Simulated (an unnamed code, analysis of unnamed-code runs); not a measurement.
# V_H in MgH2 (P4_2/mnm), charge 0, part 2 of 2

Aim: the structure, spin and electronic states of V_H in MgH2 (P4_2/mnm) with charge 0. The model is a cell of 96 host atoms with 1 H taken out.

unnamed code; plane-wave PAW DFT, PBEsol; relaxation and single points of a defect supercell.

So far: Starting point; Relaxation, PBEsol.

### 3. Single point on the relaxed structure

Level of this step: plane-wave PAW DFT, PBEsol; single point of a neutral defect supercell on the structure relaxed with PBEsol (unnamed code).

This run also reports how far each state near the gap is spread, and the spin density at the nuclei.

Input file q0_M1.point/input.yaml:

```yaml
crystal:
  checkpoint: "../q0_M1.relax_smeared.run"
  host: checkpoint
basis:
  ecutwfc: 420
  xc_grid: 2
hamiltonian:
  xc: pbesol
kpoints:
  mp_grid: { grid: [1, 1, 1] }
magnetization:
  spin_polarized: true
  initial_magnetization: 1
  spin_locking: { lock_magnetization: hard }
scf:
  occupations: { method: fermi_dirac, width: 0.01 }
  max_iter: 60
output:
  forces: true
  eigenvalues: true
  charged_corrections:
    epsilon: [4.16, 4.16, 4.21]
    static_epsilon: [11.89, 11.89, 8.5]
    defect_position: [0.472772, 0.277228, 0.625]
  eigenstates: { localisation: true }
  populations: true
  efg: {}
  band_densities: [{ bands: [v1, v1] }, { bands: [c1, c1] }]
  write_density: true
  write_potential: true
  volumetric_format: npy
checkpoint:
  read: "../q0_M1.relax_smeared.run"
  write: "../q0_M1.point.run"
  compress: false
  write_wavefunctions: false
  write_every: 100000
```

On the command line:

```console
$ dft run input.yaml --threads 4 --pin off --max-ram 7536MiB --backend cpu --events-out ev --progress --plain --runs-dir out
```

Numbers of over 12 decimals in the logs are rounded to 6 here.

The log of the run:

```text
[...]
crystal.checkpoint: the structure is that of <dir>, a `relax` run, at its step 5: its result, under pbesol at a charge of 0 e; 95 atoms read, 0 with a starting moment; crystal.structure_sha256 for this input is
[...]
Crystal: 95 atoms, lattice volume = 964.652 Å³
Basis set: ecut = 420 eV, 18765 PW (Γ), exchange–correlation on 150×150×180 points (8 copies of the dense FFT grid, shifted against one another)
Bands: 287, of which v1, the nominal top of the filled ones, is band 192 counted from 1 (191 counted from 0)
Symmetry: 1 space group operations
[...]
k-points: 1
[...]
Starting moments: Σ|m| = 1 μB on 95 of 95 sites; this step starts from the density that it was given
[...]
SCF iter   1: F=—  HF=-62187.735184 eV  |F-HF|=—  |Δ(HF+E_count)|=         —  Δρ=3.41e-7 (↑3.41e-7 ↓3.37e-7)  dr2=4.08e-9  dr2_m=2.94e-11  M=1.000 μB ∫|m|=1.055 μB  β_m=0.30  ethr=3.37e-12  ⟨swp⟩=5.0  Hψ=1358  notcnv=0
[...]
SCF iter   2: F=-62187.735184 eV  HF=-62187.735184 eV  |F-HF|=1.44e-9  |Δ(HF+E_count)|=   1.00e-9  Δρ=2.54e-7 (↑2.54e-7 ↓2.52e-7)  dr2=2.40e-9  dr2_m=1.69e-11  M=1.000 μB ∫|m|=1.055 μB  ethr=1.06e-12  ⟨swp⟩=5.0  Hψ=1858  notcnv=0
SCF 1 converged in 2 iterations: F = -62187.735184 eV  dr2 = 2.40e-9
[...]
SCF converged after 2 iterations
Magnetization: 1.0000 μB (192.0000 up, 191.0000 down)
Absolute magnetization: 1.0542 μB (∫|ρ↑−ρ↓|, with the PAW one-centre terms)
[...]
Per-site moments (μB) at R_I (Å): [(0.000914727, 0.795413), (0.000355017, 0.792783), (0.000105679, 0.796102), [... 92 left out ...]
Free energy (F): -62187.735184 eV
[...]
Internal energy: -62187.735184 eV  (E = F + TS)
E sigma→0 (E₀):  -62187.735184 eV
Fermi energy:    4.677699 (↑ 4.889337, ↓ 3.553547) eV
[...]
--- Forces (eV/Å), atoms counted from 1 ---
  atom   1  Mg     0.00024020     0.00032820    -0.00037919
  atom   2  Mg    -0.00029186    -0.00076842    -0.00002954
  [... 13 atoms left out ...]
  atom  16  Mg     0.00017892     0.00039635    -0.00109777
  [... 1 atom left out ...]
  atom  18  H      0.00029576     0.00053851     0.00022242
  [... 4 atoms left out ...]
  atom  23  H     -0.00031046     0.00126278     0.00011270
  [... 33 atoms left out ...]
  atom  57  H      0.00011054    -0.00046242     0.00008523
  [... 2 atoms left out ...]
  atom  60  Mg     0.00007002    -0.00024763     0.00021206
  [... 3 atoms left out ...]
  atom  64  H      0.00002449    -0.00020158     0.00051788
  atom  65  H      0.00018469    -0.00004107     0.00010489
  [... 2 atoms left out ...]
  atom  68  H     -0.00010901    -0.00001095     0.00019320
  [... 7 atoms left out ...]
  atom  76  H      0.00028313    -0.00018829    -0.00019891
  [... 9 atoms left out ...]
  atom  86  Mg    -0.00021447     0.00025104     0.00109383
  [... 9 atoms left out ...]
  max |Σ_I F_I| component: 2.94e-5 eV/Å
--- PAW observables at the nuclei: V_zz in 10²¹ V/m², potentials from the cell's mean, atoms counted from 1 ---
  [... 30 lines on atoms farther from the defect left out ...]
  atom  16  Mg V_zz =    +0.893628   η = 0.2302   by run symmetry: allowed
            electrostatic potential = -1097.009352 V   contact ρ = 7763.268425 e/Å³   contact ρ_s (e/Å³): all electrons +0.811174, valence +0.805961
  [... 2 lines on atoms farther from the defect left out ...]
  atom  18  H  V_zz =    -0.542993   η = 0.6037   by run symmetry: allowed
[...]
atom  23  H  V_zz =    -0.519320   η = 0.3528   by run symmetry: allowed
[...]
atom  57  H  V_zz =    -0.549834   η = 0.6012   by run symmetry: allowed
[...]
atom  60  Mg V_zz =    -0.847813   η = 0.5072   by run symmetry: allowed
[...]
atom  64  H  V_zz =    -0.549796   η = 0.6009   by run symmetry: allowed
[...]
atom  65  H  V_zz =    -0.549861   η = 0.6002   by run symmetry: allowed
[...]
atom  68  H  V_zz =    -0.549748   η = 0.6010   by run symmetry: allowed
[...]
atom  76  H  V_zz =    -0.543026   η = 0.6040   by run symmetry: allowed
[...]
atom  86  Mg V_zz =    +0.894935   η = 0.2279   by run symmetry: allowed
[...]
--- Band table (eV) ---
[...]
--- Löwdin populations: 95 sites ---
  site symbol       q [e]    m [muB]
     0     Mg      8.5707     0.0049
     1     Mg      8.5668     0.0003
  [... 13 atoms left out ...]
    15     Mg      8.6848     0.1327
  [... 1 atom left out ...]
    17      H      1.6699     0.0110
  [... 4 atoms left out ...]
    22      H      1.6650     0.0313
  [... 33 atoms left out ...]
    56      H      1.6707     0.0110
  [... 2 atoms left out ...]
    59     Mg      8.6946     0.1568
  [... 3 atoms left out ...]
    63      H      1.6707     0.0110
    64      H      1.6707     0.0110
  [... 2 atoms left out ...]
    67      H      1.6707     0.0110
  [... 7 atoms left out ...]
    75      H      1.6699     0.0110
  [... 9 atoms left out ...]
    85     Mg      8.6847     0.1326
  [... 9 atoms left out ...]
  spilling = 0.007757 (of n_electrons = 383.000000)
--- Band densities, each state counted as filled ---
  window                                       electrons  max residual (eV)  cut levels
  bands: [v1, v1]                    1.000000 + 1.000000             3.5e-5           0
  bands: [c1, c1]                    1.000000 + 1.000000             4.2e-6           0
```

Elapsed: 18 s, on 4 threads of Intel Xeon Platinum 8259CL at 2.50GHz (Skylake/Cascade Lake), shared host; peak memory 1.9 GiB; 65 s of CPU time.

States next to the filling edge at the first k-point, on the run's own zero (eigenstates.tsv). The participation number counts the atoms that a state is spread over, of 95; bands count from 0.

```
spin  band  energy (eV)  occupation  participation  largest share on  share
down   185        1.653        1.00           34.0               H35   0.04
down   186        1.655        1.00           33.7               H30   0.04
down   187        1.657        1.00           26.3               H70   0.06
down   188        1.658        1.00           30.4               H47   0.07
down   189        1.856        1.00           37.2               H95   0.06
down   190        1.891        1.00           39.3               H65   0.03
down   191        5.216        0.00           17.5              Mg16   0.12
down   192        5.673        0.00           74.8               Mg4   0.02
down   193        5.687        0.00           71.8              Mg60   0.04
down   194        5.876        0.00           86.2               H12   0.01
down   195        5.880        0.00           84.5               H91   0.02
  up   186        1.644        1.00           33.8               H47   0.04
  up   187        1.651        1.00           26.3               H70   0.05
  up   188        1.653        1.00           26.7               H35   0.06
  up   189        1.847        1.00           36.7               H95   0.07
  up   190        1.880        1.00           39.3               H32   0.03
  up   191        4.139        1.00           12.4              Mg60   0.16
  up   192        5.644        0.00           75.0              Mg16   0.02
  up   193        5.650        0.00           74.6              Mg60   0.03
  up   194        5.844        0.00           86.3               H18   0.01
  up   195        5.845        0.00           86.3               H23   0.01
  up   196        6.381        0.00           78.8               H18   0.02
```

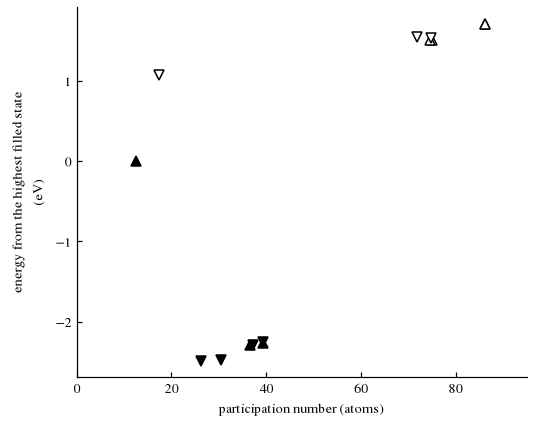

States next to the filling edge at the first k-point: energy against spread. Filled marks are occupied, open marks empty; triangles up and down are the spins.

Under PBEsol at the zone centre alone, the highest filled state is spin up, spread over 12 of 95 atoms, and the lowest empty one, 1.08 eV above it, is spin down, spread over 17 of 95 atoms.

Valence electrons by atom (Löwdin), nearest atoms first, with the excess over far atoms of the same element, which can also hold differences between inequivalent host sites (the log counts sites from 0):

```
atom  distance from the centre (Å)  electrons  excess
Mg60                          1.90      8.695   0.127
Mg86                          1.96      8.685   0.117
Mg16                          1.96      8.685   0.117
 H23                          2.45      1.665  -0.009
 H57                          2.72      1.671  -0.004
 H68                          2.72      1.671  -0.004
 H65                          2.72      1.671  -0.004
 H64                          2.72      1.671  -0.004
```

The atoms' spheres hold 0.18 of the 1 μB, none over 0.02 μB.

Isotropic hyperfine couplings from the contact spin densities (Fermi contact term with core polarisation, no dipolar part), the largest:

```
atom  isotope  distance from the centre (Å)  contact spin density (e/Å³)  A (MHz)
Mg60     25Mg                          1.90                        0.860    -34.9
Mg16     25Mg                          1.96                        0.811    -32.9
Mg86     25Mg                          1.96                        0.810    -32.9
 H12       1H                          6.80                       0.0327     21.6
 H23       1H                          2.45                       0.0325     21.5
 H68       1H                          2.72                       0.0208     13.8
 H57       1H                          2.72                       0.0208     13.7
 H65       1H                          2.72                       0.0207     13.7
 H64       1H                          2.72                       0.0207     13.7
 H21       1H                          2.73                       0.0197     13.0
```

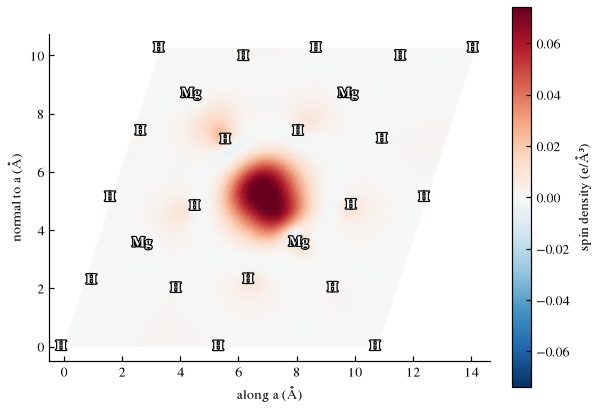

Spin density in the ab plane at fractional z = 0.625, through the centre, with atoms of Mg and H within 0.45 Å of it.

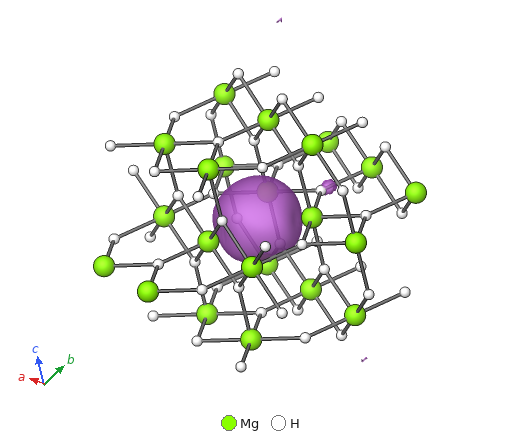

Surface of spin density = 0.018 e/Å³, which holds about 50 % of the integral of its size. Atoms within 5.5 Å of the centre are drawn.

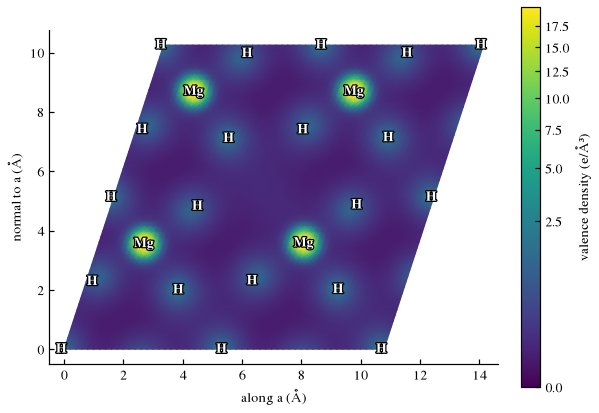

Valence density in the ab plane at fractional z = 0.625, through the centre, with atoms of Mg and H within 0.45 Å of it. It is the smooth field of the valence electrons, not physical close to the nuclei. The colour scale is stretched toward low values.

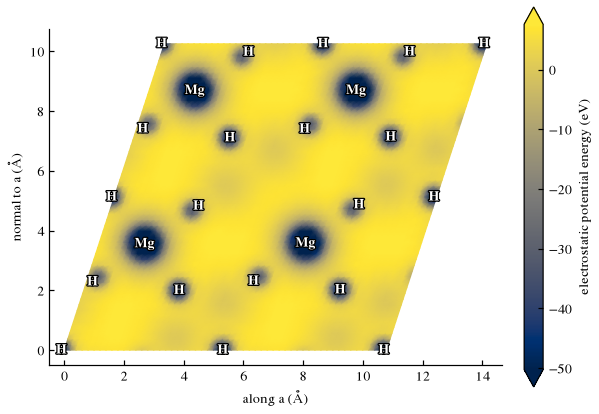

Electrostatic potential energy in the ab plane at fractional z = 0.625, through the centre, with atoms of Mg and H within 0.45 Å of it. With pseudopotentials it is smooth inside the atoms' cores, unlike the true potential.

From the caveats of place-levels on the PBEsol run of this state at the zone centre alone, each cut to its opening words:

- charge 0 (1 μB): its only k-point is the zone centre, where a defect's energies can be off by tenths of an eV or more
- charge 0 (1 μB): flagged: stability check not made

### 4. Results

```json
{"charge": "0", "total moment": "1.00 μB, locked in the input", "energy gained in the first finished relaxation of this state as set up": "0.59 eV, from the randomly displaced start", "largest displacement from the ideal sites": "0.03 Å", "atoms nearest to the centre": "Mg 1.90, Mg 1.96, Mg 1.96, H 2.45, H 2.72, H 2.72, H 2.72, H 2.72, H 2.73, H 2.73, H 2.73, H 2.73 Å", "highest filled state at the first k-point": "spin up, spread over 12 of 95 atoms", "lowest empty state at the first k-point": "1.08 eV above it, spin down, spread over 17 of 95 atoms", "largest contact hyperfine coupling": "-35 MHz (25Mg, Mg60)"}
```

What this shows: At charge 0 the cell relaxes by 0.59 eV from its start (a figure that depends in part on that start) in its first finished relaxation; after the last one (PBEsol) atoms stand up to 0.03 Å from the ideal sites; at the first k-point the highest filled state is spread over 12 of 95 atoms and the lowest empty one lies 1.08 eV above it. place-levels (PBEsol) holds charge 0 at 1 μB. The energy fell by 0.593 eV from the randomly displaced start; against the sites as typed, H23 ends farthest off, by 0.03 Å, once the mean shift is taken out. Keep in mind: sampling at the zone centre alone can move energies of charged and open-shell states by tenths of an eV or more in cells of this size; PBEsol makes the gap too small and tends to spread out bound carriers.

[Logs are printed without paths, hosts, clocks, repeated set-up lines and the standing remarks that a program may print on its own settings, such as how far it seeks lower states.]

[Hosts, paths, dates, database ids (printed as entryN), source tags and the programs' standing remarks are cut or masked in the printed files.]

[A defect's name tells the site on which it was built; relaxed atoms can leave that site.]

[For some hosts the program warned that the k-mesh of the response run may be too coarse for force constants and the static dielectric constant; such warnings are not shown here.]
